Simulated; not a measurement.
ZrB: geometry relaxation

- system: ZrB (R-3m, 2 atoms in the cell)
- method: DFT PBEsol, scalar-relativistic, plane waves, PAW, no spin polarisation

The structure derives from an entry of the Crystallography Open Database. It belongs to a series of runs on one base structure; here: film's bulk on the substrate's plane, third vector and atoms relaxed. Figures and captions count atoms from 1; the log counts them from 0 in places.

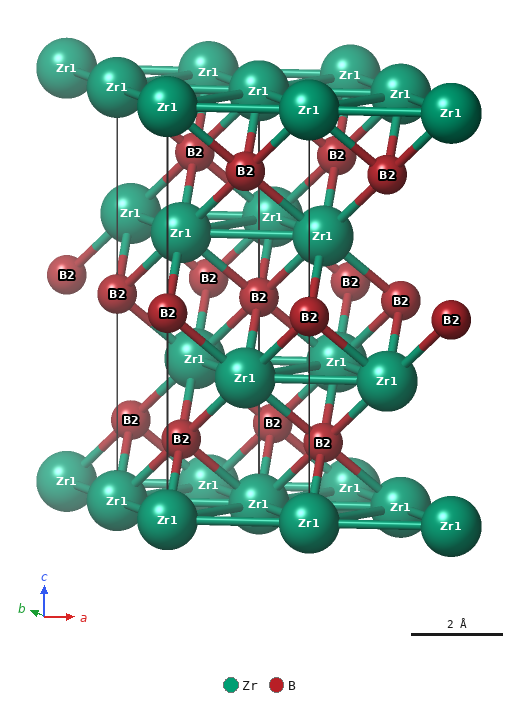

Fig. 1: The starting structure (ball-and-stick view of the cell 3 times as large as that of the calculation, set on its symmetry axes, repeated 2 × 2 × 1, seen slightly off an axis; atoms are numbered from 1 in the order of the input). An atom can appear more than once, as a periodic image.

## Summary

| quantity | value |
| --- | --- |
| outcome | converged |
| space group (tolerance 0.01 Å) | R-3m (166) |
| electrons treated | 15 |
| free energy | −4281.8433 eV |
| Fermi energy | 13.758 eV |
| gap on the k-point mesh | none (metallic) |
| pressure | 13.90 GPa |
| final volume | 26.72 Å³ |
| largest force (length of the vector) at the end | under 0.001 eV/Å |
| final cell | a = 3.183 Å, b = 3.183 Å, c = 3.557 Å, α = 90.00°, β = 63.42°, γ = 120.00° |
| hardware | 2 threads of AMD EPYC (Zen 5), 32 GiB of memory available, shared host |
| wall time | 7 s (CPU time 13 s) |
| peak memory | 0.52 GiB |

## Remarks

The program warns: the k-point mesh lowers the symmetry that the run can use.

## The input
```yaml
crystal:
  lattice:
    - [3.1830776023, 0.0, 0.0]
    - [-1.5915388012, 2.7566260658, 0.0]
    - [1.5915388012, 0.9188753553, 3.0792000719]
  atoms:
    - { symbol: Zr, position: [0.0, 0.0, 0.0] }
    - { symbol: B, position: [0.0, 0.5, 0.5] }
basis:
  ecutwfc: 420
kpoints:
  mp_grid: { grid: [12, 12, 11] }
hamiltonian:
  xc: pbesol
scf:
  occupations: { method: gaussian, width: 0.1 }
output:
  forces: true
  stress: true
  eigenvalues: true
relax:
  adjacent_minimum: "off"
  f_tol: 0.01
  max_steps: 50
  cell: { fix: [a, b, gamma], stress_tol: 0.1 }
```

Run as:
```bash
dft run input.yaml --threads 2 --pin off --max-ram 5120MiB --backend cpu --events-out ev --progress --plain --runs-dir out
```

## What the program printed
```
Warning: crystal.symmetry: narrowed to the stabiliser of the k-point mesh — unitary ops 12 → 4; excluded 8 operations that carry a point of the 12×12×11 mesh (shift [0, 0, 0]) off the mesh (the run samples exactly the mesh kpoints.mp_grid names, as under crystal.symmetry.detect: false, and its converged state has the mesh's symmetry, not the crystal's; ε∞, the Born charges and the force constants of a linear response (`dielectric:` by the response, `phonons.method: dfpt`) are averaged over those of the crystal's operations that the state keeps within a tolerance, where `mesh_tensors`, `unaveraged_element` or `gamma_mean_max_change_ev_ang2` stands beside them; a row that `dielectric.field_direction` solves alone is averaged likewise, with nothing beside; a Γ-centred mesh of equal divisions is mapped onto itself by every operation and keeps the whole group, as does a half-shifted one under kpoints.further_shifts: images)
Engine: dft, x86_64-unknown-linux-gnu
Pseudopotentials: kind: paw
Pseudopotential: Zr, paw, valence charge 12, recommended cutoff 420 eV (normal), Zr.paw
Pseudopotential: B, paw, valence charge 3, recommended cutoff 420 eV (normal), B.paw
Functional definition: PBEsol
  exchange = pbesol_x
  correlation = pbesol_c
Crystal: 2 atoms, lattice volume = 27.019 Å³
Basis set: ecut = 420 eV, 509 PW (Γ), exchange–correlation on 48×48×48 points (8 copies of the dense FFT grid, shifted against one another)
Bands: 12, of which v1, the nominal top of the filled ones, is band 8 counted from 1 (7 counted from 0)
Symmetry: 4 space group operations
k-points: 433 of 1584
Non-local potential: Zr, projectors of the file, l = 0: 3, l = 1: 2, l = 2: 2, l = 3: 2
Non-local potential: B, projectors of the file, l = 0: 2, l = 1: 2, l = 2: 1
PAW form: soft (Blöchl's): semilocal exchange-correlation on the pseudo side does not see the compensation charge
PAW frozen core: Zr, regenerated for the run's functional, and the local potential with it (the file was generated under x = pbe(κ = 0.804, μ = 0.2195149727645171), c = pbe(β = 0.06672455060314922))
PAW frozen core: B, regenerated for the run's functional, and the local potential with it (the file was generated under x = pbe(κ = 0.804, μ = 0.2195149727645171), c = pbe(β = 0.06672455060314922))
PAW one-centre angular grid: Zr, 590 points (default); XC on 64 Gauss nodes
PAW one-centre angular grid: B, 110 points (default); XC on 64 Gauss nodes
Initial density: superposition of atomic densities (neutral atoms: chi_scale 0, normalization atom), corrected by the library's trained network
Initial wavefunctions: pseudopotential atomic-orbital guess
Functional: x = pbesol(κ = 0.804, μ = 0.12345679012345678), c = pbesol(β = 0.046)
SCF iter   1: F=—  HF=-4281.844434 eV  |F-HF|=—  |Δ(HF+E_count)|=         —  Δρ=6.28e-3  dr2=1.33e-2  ethr=1.77e-3  ⟨swp⟩=5.0  Hψ=26126  notcnv=0
preconditioner: auto → none  [metal: Δε(μ)=0.002 eV  Ē_g=7.494 eV  σ=0.100 eV  W_gap=0.01  n_scr=8 (ndim 8)  ℏωp=18.9 eV  f_vac=0.000  D(μ)=1.53/eV (n_scr^D=14)  sad-step TF]
SCF iter   2: F=—  HF=-4281.841851 eV  |F-HF|=—  |Δ(HF+E_count)|=   2.58e-3  Δρ=3.90e-3  dr2=5.45e-3  ethr=8.89e-5  ⟨swp⟩=1.0  Hψ=8660  notcnv=0
SCF iter   3: F=—  HF=-4281.840291 eV  |F-HF|=—  |Δ(HF+E_count)|=   1.56e-3  Δρ=5.23e-4  dr2=4.58e-5  ethr=3.63e-5  ⟨swp⟩=2.0  Hψ=6498  notcnv=0
SCF iter   4: F=—  HF=-4281.840275 eV  |F-HF|=—  |Δ(HF+E_count)|=   1.63e-5  Δρ=1.34e-4  dr2=1.97e-6  ethr=3.05e-7  ⟨swp⟩=2.0  Hψ=8139  notcnv=0
SCF iter   5: F=—  HF=-4281.840275 eV  |F-HF|=—  |Δ(HF+E_count)|=   1.89e-8  Δρ=3.23e-5  dr2=2.08e-7  ethr=1.31e-8  ⟨swp⟩=2.1  Hψ=8137  notcnv=0
SCF iter   6: F=-4281.840275 eV  HF=-4281.840275 eV  |F-HF|=8.42e-9  |Δ(HF+E_count)|=   8.47e-8  Δρ=8.92e-6  dr2=1.25e-8  ethr=6.67e-10  ⟨swp⟩=4.9  Hψ=17015  notcnv=0
SCF 1 converged in 6 iterations: F = -4281.840275 eV  dr2 = 1.25e-8
  greatest PAW one-centre occupation: 0.996 electrons in one spin orbital (limit 2), on the Zr atom at site 0 (counted from 0), in its partial waves of l = 0
relax step   1: F+E_penalty+E_count = -4281.84027455 eV  Δ(F+E_penalty+E_count) = +0.000e0 eV  max|allowed force component| = 4.930e-32 eV/Å  Δτ_max = 0.0000 Å  P = +11.541 GPa  Ω = 27.019 Å³  fix = [a, b, gamma]  reactions: a +22.606, b +15.162 GPa; gamma -4.298 GPa/rad  (6 SCF iters, dr2 threshold 1.00e-7 eV, accepted)
Crystal: 2 atoms, lattice volume = 26.582 Å³
Initial density: handed on by an earlier stage of this run
Initial wavefunctions: those handed on with the density
iter 1 solved again at ethr=1.83e-5 eV; its pass at ethr=3.10e-3 eV (dr2=2.75e-3 eV) is discarded
SCF iter   1: F=—  HF=-4281.843652 eV  |F-HF|=—  |Δ(HF+E_count)|=         —  Δρ=2.57e-3  dr2=2.58e-3  ethr=1.83e-5  ⟨swp⟩=1.5  Hψ=35363  notcnv=0
preconditioner: auto → none  [metal: Δε(μ)=0.009 eV  Ē_g=18.024 eV  σ=0.100 eV  W_gap=0.05  n_scr=8 (ndim 8)  ℏωp=26.0 eV  f_vac=0.000  D(μ)=1.44/eV (n_scr^D=14)]
SCF iter   2: F=—  HF=-4281.842960 eV  |F-HF|=—  |Δ(HF+E_count)|=   6.92e-4  Δρ=8.02e-4  dr2=2.01e-4  ethr=1.72e-5  ⟨swp⟩=2.0  Hψ=6156  notcnv=0
SCF iter   3: F=—  HF=-4281.842908 eV  |F-HF|=—  |Δ(HF+E_count)|=   5.19e-5  Δρ=1.65e-4  dr2=4.77e-6  ethr=1.34e-6  ⟨swp⟩=2.0  Hψ=6324  notcnv=0
SCF iter   4: F=—  HF=-4281.842907 eV  |F-HF|=—  |Δ(HF+E_count)|=   1.10e-6  Δρ=2.56e-5  dr2=8.48e-8  ethr=3.18e-8  ⟨swp⟩=2.2  Hψ=6449  notcnv=0
iter 5 did not close the SCF: its close was put off for the readings that it lacked (scf_convergence_deferred on its scf_iter line)
SCF iter   5: F=-4281.842907 eV  HF=-4281.842907 eV  |F-HF|=1.71e-10  |Δ(HF+E_count)|=   1.66e-8  Δρ=1.88e-6  dr2=4.79e-10  ethr=5.65e-10  ⟨swp⟩=2.2  Hψ=7485  notcnv=0
SCF iter   6: F=-4281.842907 eV  HF=-4281.842907 eV  |F-HF|=7.28e-12  |Δ(HF+E_count)|=  4.37e-11  Δρ=5.07e-7  dr2=1.69e-11  ethr=3.19e-12  ⟨swp⟩=1.0  Hψ=15145  notcnv=0
SCF 2 converged in 6 iterations: F = -4281.842907 eV  dr2 = 1.69e-11
  greatest PAW one-centre occupation: 0.997 electrons in one spin orbital (limit 2), on the Zr atom at site 0 (counted from 0), in its partial waves of l = 0
relax step   2: F+E_penalty+E_count = -4281.84290661 eV  Δ(F+E_penalty+E_count) = -2.632e-3 eV  max|allowed force component| = 3.944e-31 eV/Å  Δτ_max = 0.0000 Å  P = +15.081 GPa  Ω = 26.582 Å³  energy of the carried Pulay correction = +2.375e-4 eV  fix = [a, b, gamma]  reactions: a +26.137, b +17.606 GPa; gamma -4.925 GPa/rad  (6 SCF iters, dr2 threshold 2.00e-7 eV, accepted)
Crystal: 2 atoms, lattice volume = 26.723 Å³
iter 1 solved again at ethr=1.94e-6 eV; its pass at ethr=3.10e-3 eV (dr2=2.91e-4 eV) is discarded
SCF iter   1: F=—  HF=-4281.843531 eV  |F-HF|=—  |Δ(HF+E_count)|=         —  Δρ=8.28e-4  dr2=2.71e-4  ethr=1.94e-6  ⟨swp⟩=2.0  Hψ=34795  notcnv=0
preconditioner: auto → none  [metal: Δε(μ)=0.002 eV  Ē_g=18.012 eV  σ=0.100 eV  W_gap=0.01  n_scr=8 (ndim 8)  ℏωp=25.9 eV  f_vac=0.000  D(μ)=1.48/eV (n_scr^D=14)]
SCF iter   2: F=—  HF=-4281.843459 eV  |F-HF|=—  |Δ(HF+E_count)|=   7.19e-5  Δρ=2.52e-4  dr2=1.99e-5  ethr=1.81e-6  ⟨swp⟩=2.1  Hψ=6372  notcnv=0
SCF iter   3: F=—  HF=-4281.843454 eV  |F-HF|=—  |Δ(HF+E_count)|=   5.96e-6  Δρ=5.77e-5  dr2=6.44e-7  ethr=1.32e-7  ⟨swp⟩=2.0  Hψ=6316  notcnv=0
iter 4 did not close the SCF: its close was put off for the readings that it lacked (scf_convergence_deferred on its scf_iter line)
SCF iter   4: F=-4281.843453 eV  HF=-4281.843453 eV  |F-HF|=7.56e-10  |Δ(HF+E_count)|=   8.34e-8  Δρ=9.25e-6  dr2=1.44e-8  ethr=4.29e-9  ⟨swp⟩=2.1  Hψ=7738  notcnv=0
iter 5 did not close the SCF: its close was put off for the readings that it lacked (scf_convergence_deferred on its scf_iter line)
SCF iter   5: F=-4281.843453 eV  HF=-4281.843453 eV  |F-HF|=1.82e-12  |Δ(HF+E_count)|=  9.29e-10  Δρ=6.26e-7  dr2=4.34e-11  ethr=9.62e-11  ⟨swp⟩=2.1  Hψ=7867  notcnv=0
SCF iter   6: F=-4281.843453 eV  HF=-4281.843453 eV  |F-HF|=0.00e0  |Δ(HF+E_count)|=  5.46e-12  Δρ=1.46e-7  dr2=2.03e-12  ethr=1.00e-12  ⟨swp⟩=1.0  Hψ=12267  notcnv=0
SCF 3 converged in 6 iterations: F = -4281.843453 eV  dr2 = 2.03e-12
relax step   3: F+E_penalty+E_count = -4281.84345345 eV  Δ(F+E_penalty+E_count) = -5.468e-4 eV  max|allowed force component| = 0.000e0 eV/Å  Δτ_max = 0.0000 Å  P = +13.909 GPa  Ω = 26.723 Å³  energy of the carried Pulay correction = +1.604e-4 eV  fix = [a, b, gamma]  reactions: a +24.992, b +16.809 GPa; gamma -4.725 GPa/rad  (6 SCF iters, dr2 threshold 2.00e-7 eV, accepted)
Initial wavefunctions: pseudopotential atomic-orbital guess (no wavefunctions were taken with the density)
iter 1 solved again at ethr=5.72e-8 eV; its pass at ethr=3.10e-3 eV (dr2=8.58e-6 eV) is discarded
SCF iter   1: F=—  HF=-4281.843303 eV  |F-HF|=—  |Δ(HF+E_count)|=         —  Δρ=2.18e-5  dr2=1.42e-8  ethr=5.72e-8  ⟨swp⟩=3.0  Hψ=40931  notcnv=0
preconditioner: auto → none  [metal: Δε(μ)=0.002 eV  Ē_g=18.009 eV  σ=0.100 eV  W_gap=0.01  n_scr=8 (ndim 8)  ℏωp=25.9 eV  f_vac=0.000  D(μ)=1.48/eV (n_scr^D=14)]
SCF iter   2: F=—  HF=-4281.843302 eV  |F-HF|=—  |Δ(HF+E_count)|=   6.11e-7  Δρ=1.11e-5  dr2=3.17e-9  ethr=9.48e-11  ⟨swp⟩=2.1  Hψ=8256  notcnv=0
SCF iter   3: F=—  HF=-4281.843302 eV  |F-HF|=—  |Δ(HF+E_count)|=   1.02e-8  Δρ=1.25e-6  dr2=1.11e-10  ethr=2.11e-11  ⟨swp⟩=2.4  Hψ=7695  notcnv=0
iter 4 did not close the SCF: its close was put off for the readings that it lacked (scf_convergence_deferred on its scf_iter line)
SCF iter   4: F=-4281.843302 eV  HF=-4281.843302 eV  |F-HF|=2.73e-12  |Δ(HF+E_count)|=  9.91e-11  Δρ=1.28e-7  dr2=2.61e-12  ethr=1.00e-12  ⟨swp⟩=2.5  Hψ=8546  notcnv=0
iter 5 did not close the SCF: its close was put off for the readings that it lacked (scf_convergence_deferred on its scf_iter line)
SCF iter   5: F=-4281.843302 eV  HF=-4281.843302 eV  |F-HF|=9.09e-13  |Δ(HF+E_count)|=  9.09e-13  Δρ=2.33e-8  dr2=6.99e-14  ethr=1.00e-12  ⟨swp⟩=1.0  Hψ=5196  notcnv=0
iter 6 did not close the SCF: its close was put off for the readings that it lacked (scf_convergence_deferred on its scf_iter line)
SCF iter   6: F=-4281.843302 eV  HF=-4281.843302 eV  |F-HF|=9.09e-13  |Δ(HF+E_count)|=    0.00e0  Δρ=3.85e-9  dr2=1.94e-15  ethr=1.00e-12  ⟨swp⟩=1.0  Hψ=5196  notcnv=0
iter 7 did not close the SCF: its close was put off for the readings that it lacked (scf_convergence_deferred on its scf_iter line)
SCF iter   7: F=-4281.843302 eV  HF=-4281.843302 eV  |F-HF|=9.09e-13  |Δ(HF+E_count)|=  9.09e-13  Δρ=1.06e-9  dr2=4.07e-16  ethr=1.00e-12  ⟨swp⟩=1.0  Hψ=5196  notcnv=0
SCF iter   8: F=-4281.843302 eV  HF=-4281.843302 eV  |F-HF|=0.00e0  |Δ(HF+E_count)|=  9.09e-13  Δρ=2.53e-10  dr2=2.00e-17  ethr=1.00e-12  ⟨swp⟩=1.0  Hψ=12124  notcnv=0
SCF 4 converged in 8 iterations: F = -4281.843302 eV  dr2 = 2.00e-17
relax step   4: F+E_penalty+E_count = -4281.84330191 eV  Δ(F+E_penalty+E_count) = +1.515e-4 eV  max|allowed force component| = 7.889e-31 eV/Å  Δτ_max = 0.0000 Å  P = +13.903 GPa  Ω = 26.723 Å³  fix = [a, b, gamma]  reactions: a +24.989, b +16.807 GPa; gamma -4.724 GPa/rad  stress off target by 8.75e-2 GPa on what of the cell is left free  SCF on the basis re-selected at this cell (its energy is not comparable with the rows above)  (8 SCF iters)
```

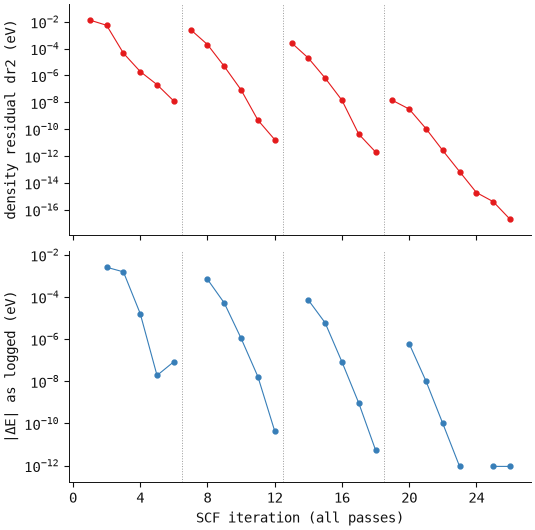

Fig. 2: Convergence of the self-consistent field: density residual dr2 and size of the energy change against the SCF iteration. The dotted lines part the SCF passes of the relaxation: geometry steps, rejected trials and re-solves on a re-selected basis. The passes take 6, 6, 6 and 8 iterations.

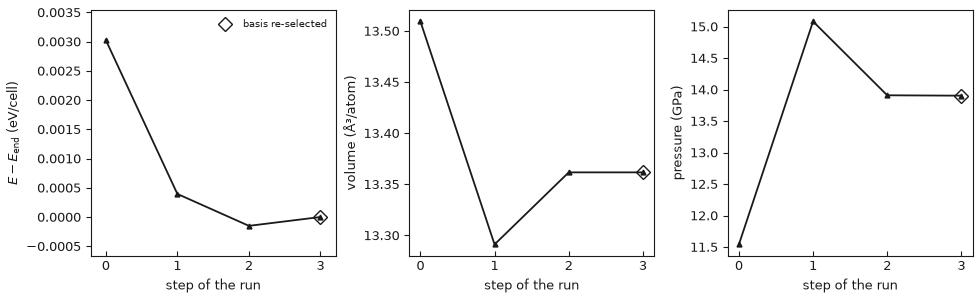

Fig. 3: Progress of the relaxation, step by step (the first geometry is step 0 here and step 1 in the log).

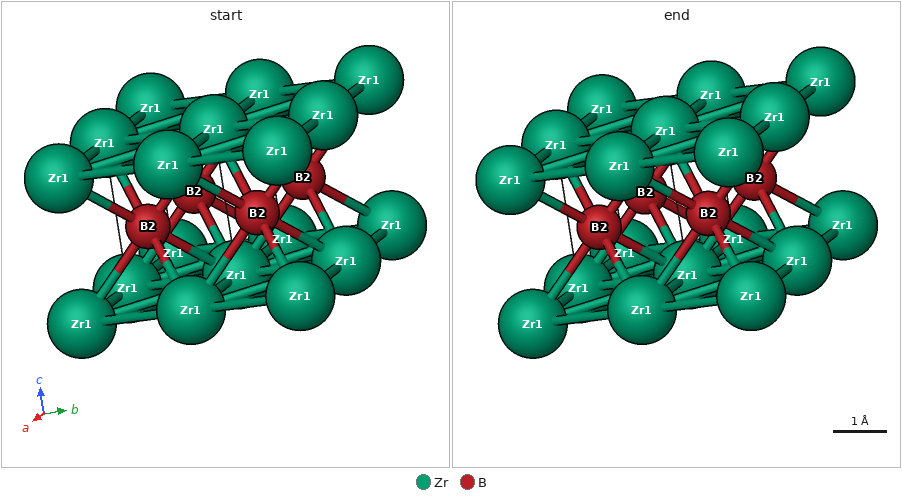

Fig. 4: Before (left) and after (right) the relaxation, at one scale (ball-and-stick view of the reduced cell, repeated 2 × 2 × 1, seen slightly off an axis). No atom moves by more than 0.005 Å relative to the cell. Cell: a = b stay at 3.183 Å, c 3.586 → 3.557 Å (−0.8 %), α 63.7° → 63.4°, β 63.7° → 63.4°. Volume −1.1 %. Distances before and after: Zr1–B2 2.397 → 2.387 Å. The space group stays R-3m (No. 166). Over 2 geometry steps the energy falls by 3.2 meV per cell of the calculation. All forces vanish by symmetry, so only the cell relaxes. Pressure: 11.54 GPa at the start and 13.90 GPa at the end. A last SCF at the same geometry on a re-selected plane-wave basis shifts the energy by +0.2 meV per cell of the calculation. (Atoms are counted from 1 in the order of the input.)

```
basis re-selected at this cell: Δ(F+E_penalty+E_count) = +1.515e-4 eV, ΔP = -0.006 GPa vs the last step (what re-selecting the basis moved, of the pressure what is left beyond the Pulay correction that the steps carried, after the strain that the cell walked since its last selection, with what the two solves' SCF thresholds leave and, on support functions, any second-order correction that the steps lacked; it is no measure of the basis error at this ecutwfc). This SCF's stress stands 8.75e-2 GPa from its target on what of the cell is left free (relax.cell.stress_tol is 1.00e-1 GPa) and its largest allowed force component is 7.89e-31 eV/Å (relax.f_tol is 1.00e-2 eV/Å): within both
SCF converged after 8 iterations
Free energy (F): -4281.843302 eV
Harris-Foulkes:  -4281.843302 eV  (|F-HF|=0.00e0)
Internal energy: -4281.835879 eV  (E = F + TS)
E sigma→0 (E₀):  -4281.839590 eV
Entropy (-TS):   -0.007423 eV (-3.712 meV/atom)
Fermi energy:    13.757750 eV
--- Per-component energies (eV) ---
  E_band       = -58.814367
  E_kinetic    = 383.841291
  E_local      = -594.517753  (includes V_loc(G=0)·N_el)
  E_nonlocal   = 93.972427
  E_hartree    = 186.369103
  E_xc         = -194.033315
  E_vxc        = -230.544400  (∫ρ·V_xc dr)
  E_paw        = -2975.601232  (= ΣΔE_a)
  E_vpaw       = -84.304159  (= ΣTr[D̂ρ^β])
  E_aug_tail   = 0.000020  (compensation charges beyond the density's cutoff)
  E_ewald      = -1182.046851
  E_core_change = 0.180431  (= ΣΔE_core)
  E_smearing   = -0.007423  (= −TS)
  E_closure    = -0.000000  (closes the sum)
  Σ components = -4281.843302   (vs F -4281.843302, Δ=0.00e0)
--- Forces (eV/Å), atoms counted from 1 ---
  atom   1  Zr     0.00000000     0.00000000     0.00000000
  atom   2  B      0.00000000     0.00000000     0.00000000
  max |Σ_I F_I| component: 4.73e-30 eV/Å
--- Stress (GPa, compression-positive) ---
       20.842712      -0.095892       0.006125
       -0.095892      20.953438       0.003536
        0.006125       0.003536      -0.086895
  P = ⅓ Tr σ = 13.9031 GPa (139.031 kbar)
--- Band table (eV; the first three rows and the last of 433) ---
  k-point 0: bands = ["-33.4474", "-11.4252", "-11.1295", "-11.1286", "5.2572", "14.0347", "15.7867", "15.7870", "16.3384", "17.3377", "17.3385", "17.7877"]
  k-point 1: bands = ["-33.4438", "-11.4706", "-11.1318", "-11.1309", "5.4355", "13.5719", "15.4756", "15.4756", "16.7192", "16.8680", "16.8682", "18.8917"]
  k-point 2: bands = ["-33.4340", "-11.5903", "-11.1379", "-11.1371", "5.9436", "12.6607", "14.7205", "14.7207", "17.0006", "17.0008", "17.3898", "20.4471"]
  k-point 432: bands = ["-33.3189", "-12.1020", "-11.4118", "-11.3031", "9.4702", "9.8596", "11.3987", "12.9071", "17.2067", "19.9968", "21.3435", "21.4932"]
--- Relaxed structure (3 steps of the walk, 3 accepted, 1 SCFs on fresh bases) ---
  F+E_penalty+E_count = -4281.84330191 eV   max|allowed force component| = 7.889e-31 eV/Å   (the final SCF, on the basis selected at the relaxed cell)
  cell:  # Å, volume = 26.7233 Å³
    - [3.1830776017176223, -3.04348045736815e-10, -6.061522642467451e-5]
    - [-1.5915388011723843, 2.7566260657900963, 2.3082047781954114e-12]
    - [1.5914801637300482, 0.9188415009561872, 3.0455002901532184]
  atoms:
    - { symbol: Zr, position: [-6.064580561198796e-35, -4.0720335968308096e-38, 1.221610098054139e-37] }
    - { symbol: B, position: [0.0, 0.4999999999999999, 0.49999999999999994] }
```

## Trajectory as extended XYZ (Å, eV, eV/Å), 4 frames, from step=1 to step=4
```
2
Lattice="3.1831 0.0000 0.0000 -1.5915 2.7566 0.0000 1.5915 0.9189 3.0792" Properties=species:S:1:pos:R:3:forces:R:3 step=1 energy=-4281.84027 pressure_GPa=11.54
Zr    0.0000    0.0000    0.0000    0.0000   0.0000   0.0000
B     0.0000    1.8378    1.5396    0.0000   0.0000   0.0000
2
Lattice="3.1831 0.0000 -0.0001 -1.5915 2.7566 0.0000 1.5914 0.9188 3.0294" Properties=species:S:1:pos:R:3:forces:R:3 step=2 energy=-4281.84291 pressure_GPa=15.08
Zr    0.0000    0.0000    0.0000    0.0000   0.0000   0.0000
B    -0.0001    1.8377    1.5147    0.0000   0.0000   0.0000
2
Lattice="3.1831 0.0000 -0.0001 -1.5915 2.7566 0.0000 1.5915 0.9188 3.0455" Properties=species:S:1:pos:R:3:forces:R:3 step=3 energy=-4281.84345 pressure_GPa=13.91
Zr    0.0000    0.0000    0.0000    0.0000   0.0000   0.0000
B     0.0000    1.8377    1.5228    0.0000   0.0000   0.0000
2
Lattice="3.1831 0.0000 -0.0001 -1.5915 2.7566 0.0000 1.5915 0.9188 3.0455" Properties=species:S:1:pos:R:3:forces:R:3 step=4 energy=-4281.84330 pressure_GPa=13.90
Zr    0.0000    0.0000    0.0000    0.0000   0.0000   0.0000
B     0.0000    1.8377    1.5228    0.0000   0.0000   0.0000
```
